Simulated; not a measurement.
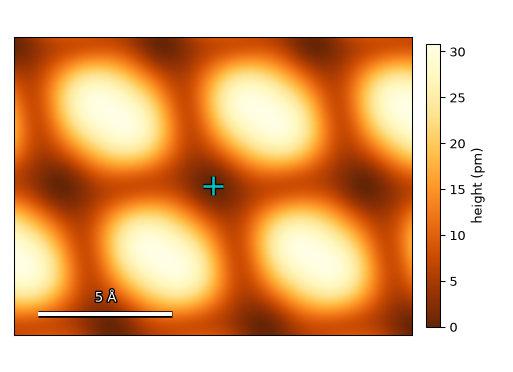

Constant-current image at a set point of 2.8 × 10⁻⁴ e/Å³, sample bias +0.50 V, of Ti(110) (Im-3m bulk, 4 atomic planes (those closer than 0.6 Å count as one), 7 Å) with one defect or adsorbate in every 2 × 2 cell; the cross marks its site, and a white outline, where drawn, is that cell.

Images follow the Tersoff–Hamann model: the current is the local density of the sample's states between the Fermi level and the bias, at the tip's centre. Bias windows are sharp sums over the levels of the k mesh.

Level of theory: DFT PBE, scalar-relativistic, plane waves, PAW. Cutoff 420 eV, 11 × 11 k-points, Gaussian smearing 0.1 eV, dipole correction. The slab is a cut without reconstruction beyond its cell, at the source's lattice constants, with its lower half held fixed and the rest relaxed. The defects repeat every 5.7 Å and interact, so states at the Fermi level and the work function belong to this dense array. This isn't the element's usual hcp form. No spin polarisation; a magnetic state wasn't tried and may lie lower. Spin–orbit coupling is left out; with Os it can shift levels and gaps.

Question: The feature is Os in place of Ti. How does it appear?

Answer: Its site appears as a dip 31 pm below the bright spots that ring it, and 24 pm below the mean of the area farther than 2.7 Å from it. The brightest spots lie over some of the top Ti atoms; the darkest points are over the Os dopant.

The relaxed structure:

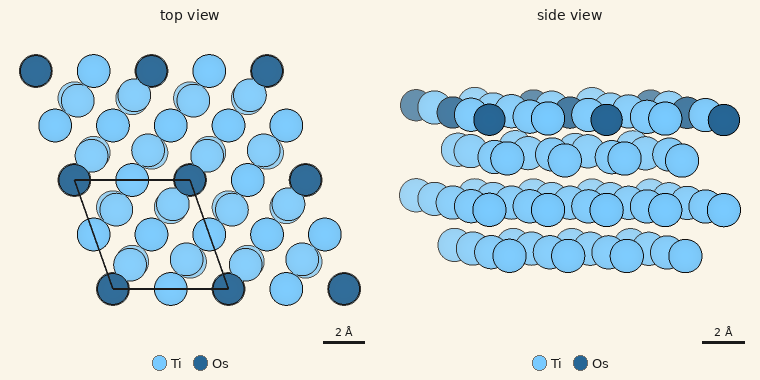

Run times: of two timed runs behind this (inputs of 16 atoms), the shorter needed 5.2 min of wall time and the longer 11 min, on 4 threads of Arm Neoverse N1. Among them: PBE relaxation, 5.2 min. Launch command: `dft run input.yaml --threads 4 --pin off --max-ram 8847MiB --backend cpu --events-out ev --progress --plain --runs-dir out`. The hosts were shared with other jobs. The program was a development build.
